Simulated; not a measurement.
## Geometry relaxation of Mo

Mo (3 atoms in the cell), computed with DFT PBE, scalar-relativistic, plane waves, PAW, no spin polarisation.

The structure derives from an entry of the Crystallography Open Database. It belongs to a series of runs on one base structure; here: film's bulk on the substrate's plane, third vector and atoms relaxed. Figures and captions count atoms from 1; the log counts them from 0 in places.

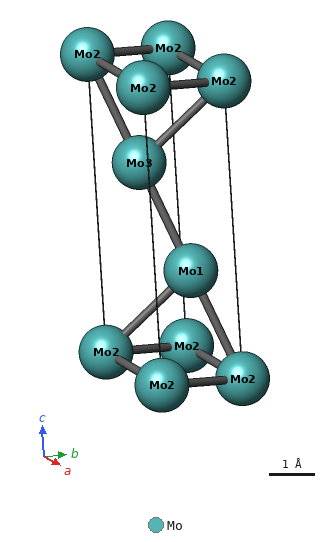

Figure 1. The structure as given in the input (ball-and-stick view of the reduced cell, seen slightly off an axis; atoms are numbered from 1 in the order of the input).

Input file:
```yaml
crystal:
  lattice:
    - [7.7354122101, 0.0, 0.0]
    - [-3.8677061051, 6.6990634827, 0.0]
    - [-2.5784707367, 0.0, 0.9131965066]
  atoms:
    - { symbol: Mo, position: [0.3333333333, 0.6666666667, 0.0] }
    - { symbol: Mo, position: [0.0, 0.0, 0.0] }
    - { symbol: Mo, position: [0.6666666667, 0.3333333333, 0.0] }
basis:
  ecutwfc: 420
kpoints:
  mp_grid: { grid: [6, 6, 37] }
hamiltonian:
  xc: pbe
scf:
  occupations: { method: gaussian, width: 0.1 }
output:
  forces: true
  stress: true
  eigenvalues: true
relax:
  adjacent_minimum: "off"
  f_tol: 0.01
  max_steps: 50
  cell: { fix: [a, b, gamma], stress_tol: 0.1 }
```

Launched with:
```bash
dft run input.yaml --threads 8 --pin off --max-ram 20480MiB --backend cpu --events-out ev --progress --plain --runs-dir out
```

What the program printed:
```
basis.fft_grid_basis auto: the FFT boxes are laid along the combinations [[1, 0, 3], [1, 1, 1], [0, 0, 1]] of the cell's own vectors, 2.740, 6.883 and 2.735 Å long. The dense box has 25×48×20 points. Along the cell's own vectors, as sized, it would have 54×54×20, 2.43 times as many. Of the 12 symmetry operations that the crystal satisfies within crystal.symmetry.tolerance (time reversal apart; of a slab, those that keep its plane) the dense box along the cell's own vectors carries 12, and the one as laid loses 10 of those. basis.fft_grid_basis: typed keeps the cell's own vectors: state it where this run's energies or levels are differenced outside the engine with another run's, or held beside a run that keeps those vectors.
Engine: dft, x86_64-unknown-linux-gnu
Pseudopotentials: kind: paw
Pseudopotential: Mo, paw, valence charge 14, recommended cutoff 420 eV (normal), Mo.paw
Functional definition: PBE
  parameter kappa = 0.804
  parameter beta = 0.06672455060314922
  exchange = pbe_x(kappa = kappa, mu = beta*pi^2/3)
  correlation = pbe_c(beta = beta)
Crystal: 3 atoms, lattice volume = 47.322 Å³
Basis set: ecut = 420 eV, 933 PW (Γ), FFT grids on a1+3a3, a1+a2+a3, a3, exchange–correlation on 50×96×40 points (8 copies of the dense FFT grid, shifted against one another)
Bands: 26, of which v1, the nominal top of the filled ones, is band 21 counted from 1 (20 counted from 0)
Symmetry: 12 space group operations
Space group: R-3m (ITA 166), of the structure as read, at distance tolerance 3.6e-5 Å
k-points: 391 of 1332
Non-local potential: Mo, projectors of the file, l = 0: 3, l = 1: 2, l = 2: 2, l = 3: 1
PAW form: soft (Blöchl's): semilocal exchange-correlation on the pseudo side does not see the compensation charge
PAW one-centre angular grid: Mo, 590 points (default); XC on 64 Gauss nodes
Initial density: superposition of atomic densities (neutral atoms: chi_scale 0, normalization atom), corrected by the library's trained network
Initial wavefunctions: pseudopotential atomic-orbital guess
Functional: x = pbe(κ = 0.804, μ = 0.2195149727645171), c = pbe(β = 0.06672455060314922)
SCF iter   1: F=—  HF=-14868.072672 eV  |F-HF|=—  |Δ(HF+E_count)|=         —  Δρ=3.02e-3  dr2=2.34e-3  ethr=1.77e-3  ⟨swp⟩=5.0  Hψ=40723  notcnv=0
preconditioner: auto → Kerker (q_TF=auto, 2.675 Å⁻¹)  [metal: Δε(μ)=0.018 eV  Ē_g=4.456 eV  σ=0.100 eV  W_gap=0.10  n_scr=12 (ndim 8)  ℏωp=22.9 eV  f_vac=0.000  D(μ)=1.55/eV (n_scr^D=4)]
SCF iter   2: F=—  HF=-14868.072853 eV  |F-HF|=—  |Δ(HF+E_count)|=   1.81e-4  Δρ=1.81e-3  dr2=8.57e-4  ethr=5.58e-6  ⟨swp⟩=2.1  Hψ=17189  notcnv=0
SCF iter   3: F=—  HF=-14868.072755 eV  |F-HF|=—  |Δ(HF+E_count)|=   9.82e-5  Δρ=1.89e-4  dr2=8.25e-6  ethr=2.04e-6  ⟨swp⟩=2.2  Hψ=12502  notcnv=0
SCF iter   4: F=—  HF=-14868.072752 eV  |F-HF|=—  |Δ(HF+E_count)|=   2.67e-6  Δρ=5.21e-5  dr2=3.58e-7  ethr=1.96e-8  ⟨swp⟩=2.2  Hψ=13705  notcnv=0
iter 5 did not close the SCF: its close was put off for the readings that it lacked (scf_convergence_deferred on its scf_iter line)
SCF iter   5: F=-14868.072753 eV  HF=-14868.072753 eV  |F-HF|=3.10e-9  |Δ(HF+E_count)|=   3.35e-7  Δρ=6.14e-6  dr2=9.27e-9  ethr=8.53e-10  ⟨swp⟩=2.1  Hψ=18221  notcnv=0
SCF iter   6: F=-14868.072753 eV  HF=-14868.072753 eV  |F-HF|=5.64e-11  |Δ(HF+E_count)|=  1.91e-10  Δρ=8.70e-7  dr2=6.95e-11  ethr=2.21e-11  ⟨swp⟩=3.3  Hψ=31823  notcnv=0
SCF 1 converged in 6 iterations: F = -14868.072753 eV  dr2 = 6.95e-11
  greatest PAW one-centre occupation: 0.998 electrons in one spin orbital (limit 2), on the Mo atom at site 2 (counted from 0), in its partial waves of l = 0
relax step   1: F+E_penalty+E_count = -14868.07275279 eV  Δ(F+E_penalty+E_count) = +0.000e0 eV  max|allowed force component| = 2.632e-27 eV/Å  Δτ_max = 0.0000 Å  P = +0.267 GPa  Ω = 47.322 Å³  fix = [a, b, gamma]  reactions: a +0.499, b +0.489 GPa; gamma +0.006 GPa/rad  (6 SCF iters, dr2 threshold 1.00e-7 eV, accepted)
Crystal: 3 atoms, lattice volume = 47.276 Å³
Initial density: handed on by an earlier stage of this run
Initial wavefunctions: those handed on with the density
iter 1 solved again at ethr=1.47e-8 eV; its pass at ethr=3.10e-3 eV (dr2=6.18e-6 eV) is discarded
SCF iter   1: F=—  HF=-14868.072757 eV  |F-HF|=—  |Δ(HF+E_count)|=         —  Δρ=1.60e-4  dr2=4.54e-6  ethr=1.47e-8  ⟨swp⟩=3.1  Hψ=56636  notcnv=0
preconditioner: auto → Kerker (q_TF=auto, 2.675 Å⁻¹)  [metal: Δε(μ)=0.020 eV  Ē_g=4.455 eV  σ=0.100 eV  W_gap=0.11  n_scr=12 (ndim 8)  ℏωp=22.9 eV  f_vac=0.000  D(μ)=1.55/eV (n_scr^D=4)]
SCF iter   2: F=—  HF=-14868.072757 eV  |F-HF|=—  |Δ(HF+E_count)|=   6.02e-7  Δρ=9.46e-5  dr2=1.73e-6  ethr=1.08e-8  ⟨swp⟩=1.0  Hψ=10166  notcnv=0
iter 3 did not close the SCF: its close was put off for the readings that it lacked (scf_convergence_deferred on its scf_iter line)
SCF iter   3: F=-14868.072757 eV  HF=-14868.072757 eV  |F-HF|=2.02e-9  |Δ(HF+E_count)|=   5.00e-8  Δρ=7.33e-6  dr2=1.11e-8  ethr=4.12e-9  ⟨swp⟩=1.5  Hψ=11673  notcnv=0
iter 4 did not close the SCF: its close was put off for the readings that it lacked (scf_convergence_deferred on its scf_iter line)
SCF iter   4: F=-14868.072757 eV  HF=-14868.072757 eV  |F-HF|=5.82e-11  |Δ(HF+E_count)|=   4.39e-9  Δρ=1.05e-6  dr2=1.68e-10  ethr=2.63e-11  ⟨swp⟩=2.4  Hψ=16352  notcnv=0
iter 5 did not close the SCF: its close was put off for the readings that it lacked (scf_convergence_deferred on its scf_iter line)
SCF iter   5: F=-14868.072757 eV  HF=-14868.072757 eV  |F-HF|=7.28e-12  |Δ(HF+E_count)|=  6.55e-11  Δρ=1.82e-7  dr2=8.17e-12  ethr=1.00e-12  ⟨swp⟩=1.0  Hψ=10181  notcnv=0
SCF iter   6: F=-14868.072757 eV  HF=-14868.072757 eV  |F-HF|=3.64e-12  |Δ(HF+E_count)|=  3.64e-12  Δρ=3.08e-8  dr2=2.29e-13  ethr=1.00e-12  ⟨swp⟩=1.0  Hψ=21908  notcnv=0
SCF 2 converged in 6 iterations: F = -14868.072757 eV  dr2 = 2.29e-13
relax step   2: F+E_penalty+E_count = -14868.07275692 eV  Δ(F+E_penalty+E_count) = -4.134e-6 eV  max|allowed force component| = 2.526e-28 eV/Å  Δτ_max = 0.0000 Å  P = +0.520 GPa  Ω = 47.276 Å³  energy of the carried Pulay correction = +1.355e-5 eV  fix = [a, b, gamma]  (6 SCF iters, dr2 threshold 1.06e-7 eV, rejected (line search))
Crystal: 3 atoms, lattice volume = 47.300 Å³
iter 1 solved again at ethr=4.92e-9 eV; its pass at ethr=3.10e-3 eV (dr2=2.07e-6 eV) is discarded
SCF iter   1: F=—  HF=-14868.072777 eV  |F-HF|=—  |Δ(HF+E_count)|=         —  Δρ=9.11e-5  dr2=1.46e-6  ethr=4.92e-9  ⟨swp⟩=3.1  Hψ=56336  notcnv=0
preconditioner: auto → Kerker (q_TF=auto, 2.675 Å⁻¹)  [metal: Δε(μ)=0.018 eV  Ē_g=4.453 eV  σ=0.100 eV  W_gap=0.10  n_scr=12 (ndim 8)  ℏωp=22.9 eV  f_vac=0.000  D(μ)=1.55/eV (n_scr^D=4)]
SCF iter   2: F=—  HF=-14868.072776 eV  |F-HF|=—  |Δ(HF+E_count)|=   7.04e-7  Δρ=5.39e-5  dr2=5.54e-7  ethr=3.47e-9  ⟨swp⟩=1.0  Hψ=10166  notcnv=0
SCF iter   3: F=—  HF=-14868.072776 eV  |F-HF|=—  |Δ(HF+E_count)|=   1.81e-8  Δρ=4.22e-6  dr2=3.62e-9  ethr=1.32e-9  ⟨swp⟩=1.4  Hψ=11298  notcnv=0
iter 4 did not close the SCF: its close was put off for the readings that it lacked (scf_convergence_deferred on its scf_iter line)
SCF iter   4: F=-14868.072776 eV  HF=-14868.072776 eV  |F-HF|=1.82e-11  |Δ(HF+E_count)|=   1.34e-9  Δρ=6.17e-7  dr2=5.81e-11  ethr=8.61e-12  ⟨swp⟩=2.4  Hψ=16180  notcnv=0
iter 5 did not close the SCF: its close was put off for the readings that it lacked (scf_convergence_deferred on its scf_iter line)
SCF iter   5: F=-14868.072776 eV  HF=-14868.072776 eV  |F-HF|=0.00e0  |Δ(HF+E_count)|=  1.82e-11  Δρ=1.04e-7  dr2=2.72e-12  ethr=1.00e-12  ⟨swp⟩=1.0  Hψ=10166  notcnv=0
SCF iter   6: F=-14868.072776 eV  HF=-14868.072776 eV  |F-HF|=9.09e-12  |Δ(HF+E_count)|=  1.82e-12  Δρ=1.78e-8  dr2=7.79e-14  ethr=1.00e-12  ⟨swp⟩=2.0  Hψ=28687  notcnv=0
SCF 3 converged in 6 iterations: F = -14868.072776 eV  dr2 = 7.79e-14
relax step   3: F+E_penalty+E_count = -14868.07277626 eV  Δ(F+E_penalty+E_count) = -2.347e-5 eV  max|allowed force component| = 3.052e-28 eV/Å  Δτ_max = 0.0000 Å  P = +0.390 GPa  Ω = 47.300 Å³  energy of the carried Pulay correction = +6.597e-6 eV  fix = [a, b, gamma]  reactions: a +0.579, b +0.590 GPa; gamma -0.007 GPa/rad  (6 SCF iters, accepted)
Initial wavefunctions: pseudopotential atomic-orbital guess (no wavefunctions were taken with the density)
iter 1 solved again at ethr=9.69e-9 eV; its pass at ethr=3.10e-3 eV (dr2=4.07e-6 eV) is discarded
SCF iter   1: F=—  HF=-14868.072770 eV  |F-HF|=—  |Δ(HF+E_count)|=         —  Δρ=1.44e-6  dr2=1.44e-10  ethr=9.69e-9  ⟨swp⟩=3.6  Hψ=69590  notcnv=0
iter 2 did not close the SCF: its close was put off for the readings that it lacked (scf_convergence_deferred on its scf_iter line)
SCF iter   2: F=-14868.072769 eV  HF=-14868.072769 eV  |F-HF|=1.46e-11  |Δ(HF+E_count)|=   7.35e-7  Δρ=8.43e-7  dr2=5.56e-11  ethr=1.00e-12  ⟨swp⟩=2.8  Hψ=20837  notcnv=0
iter 3 did not close the SCF: its close was put off for the readings that it lacked (scf_convergence_deferred on its scf_iter line)
SCF iter   3: F=-14868.072769 eV  HF=-14868.072769 eV  |F-HF|=3.64e-12  |Δ(HF+E_count)|=  2.18e-11  Δρ=2.54e-7  dr2=4.03e-12  ethr=1.00e-12  ⟨swp⟩=1.0  Hψ=10166  notcnv=0
iter 4 did not close the SCF: its close was put off for the readings that it lacked (scf_convergence_deferred on its scf_iter line)
SCF iter   4: F=-14868.072769 eV  HF=-14868.072769 eV  |F-HF|=0.00e0  |Δ(HF+E_count)|=  3.64e-12  Δρ=2.57e-8  dr2=9.76e-14  ethr=1.00e-12  ⟨swp⟩=1.0  Hψ=10166  notcnv=0
iter 5 did not close the SCF: its close was put off for the readings that it lacked (scf_convergence_deferred on its scf_iter line)
SCF iter   5: F=-14868.072769 eV  HF=-14868.072769 eV  |F-HF|=1.82e-12  |Δ(HF+E_count)|=  3.64e-12  Δρ=4.95e-9  dr2=3.82e-15  ethr=1.00e-12  ⟨swp⟩=1.0  Hψ=10166  notcnv=0
SCF iter   6: F=-14868.072769 eV  HF=-14868.072769 eV  |F-HF|=1.82e-12  |Δ(HF+E_count)|=  3.64e-12  Δρ=5.39e-10  dr2=4.48e-17  ethr=1.00e-12  ⟨swp⟩=1.0  Hψ=21896  notcnv=0
SCF 4 converged in 6 iterations: F = -14868.072769 eV  dr2 = 4.48e-17
relax step   4: F+E_penalty+E_count = -14868.07276946 eV  Δ(F+E_penalty+E_count) = +6.801e-6 eV  max|allowed force component| = 2.244e-28 eV/Å  Δτ_max = 0.0000 Å  P = +0.390 GPa  Ω = 47.300 Å³  fix = [a, b, gamma]  reactions: a +0.579, b +0.591 GPa; gamma -0.007 GPa/rad  stress off target by 2.25e-3 GPa on what of the cell is left free  SCF on the basis re-selected at this cell (its energy is not comparable with the rows above)  (6 SCF iters)
```

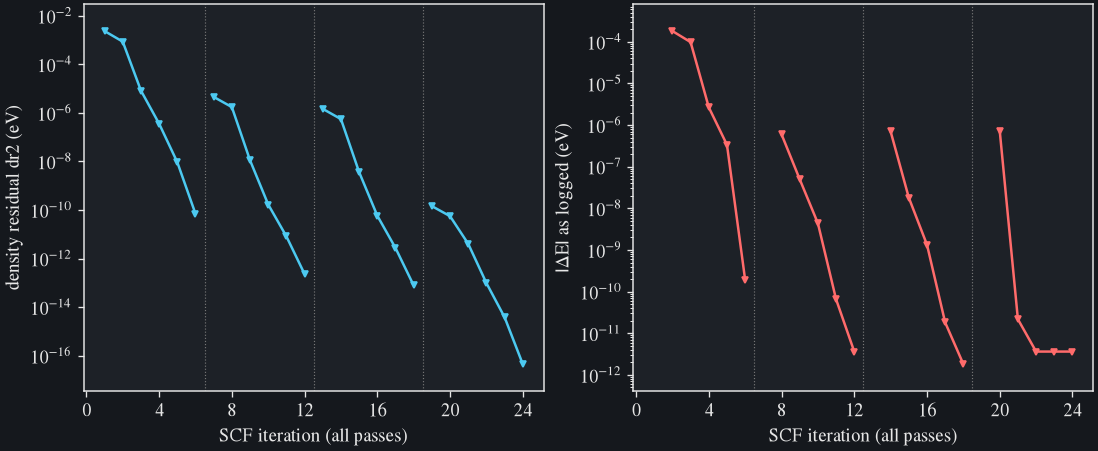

Figure 2. Convergence of the self-consistent field: density residual dr2 and size of the energy change against the SCF iteration. The dotted lines part the SCF passes of the relaxation: geometry steps, rejected trials and re-solves on a re-selected basis. The passes take 6, 6, 6 and 6 iterations.

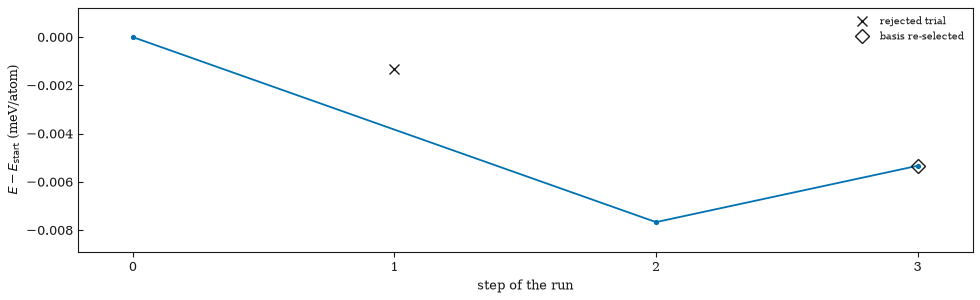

Figure 3. Progress of the relaxation, step by step (the first geometry is step 0 here and step 1 in the log). After 2 geometry steps the energy has fallen by next to nothing (0.0 meV per atom). All forces vanish by symmetry, so only the cell relaxes. The pressure goes from 0.27 to 0.39 GPa. The line search rejected the trial step at point 1 (counted from 0) and went back. The atoms keep their places relative to the cell (all moves are under 0.005 Å). A last SCF at the same geometry on a re-selected plane-wave basis shifts the energy by +0.0 meV per atom.

```
basis re-selected at this cell: Δ(F+E_penalty+E_count) = +6.801e-6 eV, ΔP = +0.000 GPa vs the last step (what re-selecting the basis moved, of the pressure what is left beyond the Pulay correction that the steps carried, after the strain that the cell walked since its last selection, with what the two solves' SCF thresholds leave and, on support functions, any second-order correction that the steps lacked; it is no measure of the basis error at this ecutwfc). This SCF's stress stands 2.25e-3 GPa from its target on what of the cell is left free (relax.cell.stress_tol is 1.00e-1 GPa) and its largest allowed force component is 2.24e-28 eV/Å (relax.f_tol is 1.00e-2 eV/Å): within both
SCF converged after 6 iterations
Free energy (F): -14868.072769 eV
Harris-Foulkes:  -14868.072769 eV  (|F-HF|=1.82e-12)
Internal energy: -14868.064997 eV  (E = F + TS)
E sigma→0 (E₀):  -14868.068883 eV
Entropy (-TS):   -0.007773 eV (-2.591 meV/atom)
Fermi energy:    20.926146 eV
--- Per-component energies (eV) ---
  E_band       = -173.126582
  E_kinetic    = 1321.988062
  E_local      = -2369.788464  (includes V_loc(G=0)·N_el)
  E_nonlocal   = 427.594203
  E_hartree    = 782.834486
  E_xc         = -550.530281
  E_vxc        = -687.112136  (∫ρ·V_xc dr)
  E_paw        = -9603.526815  (= ΣΔE_a)
  E_vpaw       = -431.477346  (= ΣTr[D̂ρ^β])
  E_aug_tail   = 0.000126  (compensation charges beyond the density's cutoff)
  E_ewald      = -4876.636314
  E_smearing   = -0.007773  (= −TS)
  E_closure    = 0.000000  (closes the sum)
  Σ components = -14868.072769   (vs F -14868.072769, Δ=0.00e0)
--- Forces (eV/Å), atoms counted from 1 ---
  atom   1  Mo     0.00000000     0.00000000     0.00000000
  atom   2  Mo     0.00000000     0.00000000     0.00000000
  atom   3  Mo    -0.00000000     0.00000000     0.00000000
  max |Σ_I F_I| component: 9.42e-28 eV/Å
--- Stress (GPa, compression-positive) ---
        0.723423       0.000000      -0.001677
        0.000000       0.445890      -0.000000
       -0.001677      -0.000000       0.001211
  P = ⅓ Tr σ = 0.3902 GPa (3.902 kbar)
--- Band table (eV; the first three rows and the last of 391) ---
  k-point 0: bands = ["-40.3897", "-40.1986", "-40.1986", "-14.7060", "-14.7060", "-13.9988", "-13.9988", "-13.6793", "-13.6793", "-13.6747", "-13.6659", "-13.6654", "13.6959", "15.9144", "15.9144", "17.9650", "17.9650", "19.5399", "19.5408", "19.5554", "20.1876", "20.1876", "22.3239", "22.3239", "22.5346", "22.5391"]
  k-point 1: bands = ["-40.3791", "-40.1917", "-40.1917", "-14.6998", "-14.6998", "-14.0173", "-14.0173", "-13.7422", "-13.7143", "-13.7143", "-13.6729", "-13.6723", "13.8873", "16.0894", "16.0894", "18.0681", "18.0681", "19.4595", "19.4606", "19.7674", "19.8262", "19.8262", "22.0502", "22.0502", "22.4615", "22.4656"]
  k-point 2: bands = ["-40.3491", "-40.1730", "-40.1730", "-14.6896", "-14.6896", "-14.0828", "-14.0828", "-13.9259", "-13.7868", "-13.7868", "-13.6946", "-13.6940", "14.4246", "16.5342", "16.5342", "18.2327", "18.2327", "19.2092", "19.2096", "19.2619", "19.2619", "20.4097", "21.5920", "21.5920", "22.3396", "22.3425"]
  k-point 390: bands = ["-40.1579", "-40.1502", "-40.1167", "-14.9467", "-14.8701", "-14.7702", "-14.3707", "-14.0786", "-14.0769", "-13.8413", "-13.7139", "-13.6840", "15.7601", "15.9813", "16.9834", "17.6730", "17.8418", "18.0562", "19.3012", "20.5313", "21.3928", "22.3354", "22.5696", "22.6354", "23.3136", "23.3188"]
--- Relaxed structure (3 steps of the walk, 2 accepted, 1 SCFs on fresh bases) ---
  F+E_penalty+E_count = -14868.07276946 eV   max|allowed force component| = 2.244e-28 eV/Å   (the final SCF, on the basis selected at the relaxed cell)
  cell:  # Å, volume = 47.2995 Å³
    - [7.73541204476508, 2.886811686071751e-11, -0.0015993334451542345]
    - [-3.8677060224075395, 6.699063482685565, 0.0007996667225780898]
    - [-2.578659489330641, -9.623277590866121e-12, 0.9132991627984566]
  atoms:
    - { symbol: Mo, position: [0.3333333333333332, 0.6666666666666666, 2.448065300074626e-20] }
    - { symbol: Mo, position: [0.0, 0.0, 0.0] }
    - { symbol: Mo, position: [0.6666666666666665, 0.33333333333333326, 1.0842021724855044e-19] }
```

Trajectory as extended XYZ (Å, eV, eV/Å), 4 frames, from step=1 to step=4:
```
3
Lattice="7.7354 0.0000 0.0000 -3.8677 6.6991 0.0000 -2.5785 0.0000 0.9132" Properties=species:S:1:pos:R:3:forces:R:3 step=1 energy=-14868.07275 pressure_GPa=0.27
Mo    0.0000    4.4660    0.0000    0.0000   0.0000   0.0000
Mo    0.0000    0.0000    0.0000    0.0000   0.0000   0.0000
Mo    3.8677    2.2330    0.0000    0.0000   0.0000   0.0000
3
Lattice="7.7354 0.0000 -0.0045 -3.8677 6.6991 0.0022 -2.5790 0.0000 0.9138" Properties=species:S:1:pos:R:3:forces:R:3 step=2 energy=-14868.07276 pressure_GPa=0.52 accepted=F
Mo    0.0000    4.4660    0.0000    0.0000   0.0000   0.0000
Mo    0.0000    0.0000    0.0000    0.0000   0.0000   0.0000
Mo    3.8677    2.2330   -0.0022    0.0000   0.0000   0.0000
3
Lattice="7.7354 0.0000 -0.0016 -3.8677 6.6991 0.0008 -2.5787 0.0000 0.9133" Properties=species:S:1:pos:R:3:forces:R:3 step=3 energy=-14868.07278 pressure_GPa=0.39
Mo    0.0000    4.4660    0.0000    0.0000   0.0000   0.0000
Mo    0.0000    0.0000    0.0000    0.0000   0.0000   0.0000
Mo    3.8677    2.2330   -0.0008    0.0000   0.0000   0.0000
3
Lattice="7.7354 0.0000 -0.0016 -3.8677 6.6991 0.0008 -2.5787 0.0000 0.9133" Properties=species:S:1:pos:R:3:forces:R:3 step=4 energy=-14868.07277 pressure_GPa=0.39
Mo    0.0000    4.4660    0.0000    0.0000   0.0000   0.0000
Mo    0.0000    0.0000    0.0000    0.0000   0.0000   0.0000
Mo    3.8677    2.2330   -0.0008    0.0000   0.0000   0.0000
```

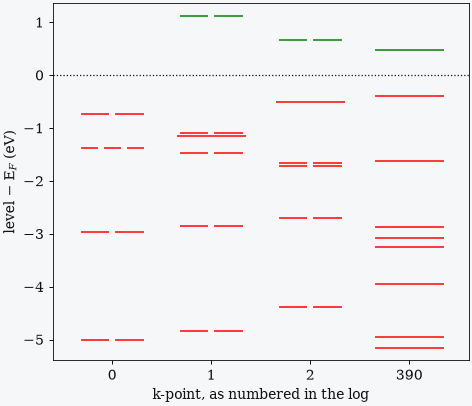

Figure 4. Kohn–Sham levels near the Fermi level (dotted) at the few k-points that the log prints; levels within 0.02 eV of each other stand side by side. The system is metallic on the full mesh.

Key numbers:

| quantity | value |
| --- | --- |
| outcome | converged |
| space group (tolerance 0.01 Å) | Im-3m (229) |
| electrons treated | 42 |
| free energy | −14868.0728 eV |
| Fermi energy | 20.926 eV |
| gap on the k-point mesh | none (metallic) |
| pressure | 0.39 GPa |
| final volume | 47.30 Å³ |
| largest force (length of the vector) at the end | under 0.001 eV/Å |
| final cell | a = 7.735 Å, b = 7.735 Å, c = 2.736 Å, α = 61.88°, β = 160.51°, γ = 120.00° |
| hardware | 8 threads of Intel Xeon (Granite Rapids), 32 GiB of memory available, shared host |
| wall time | 12 s (CPU time 79 s) |
| peak memory | 0.73 GiB |
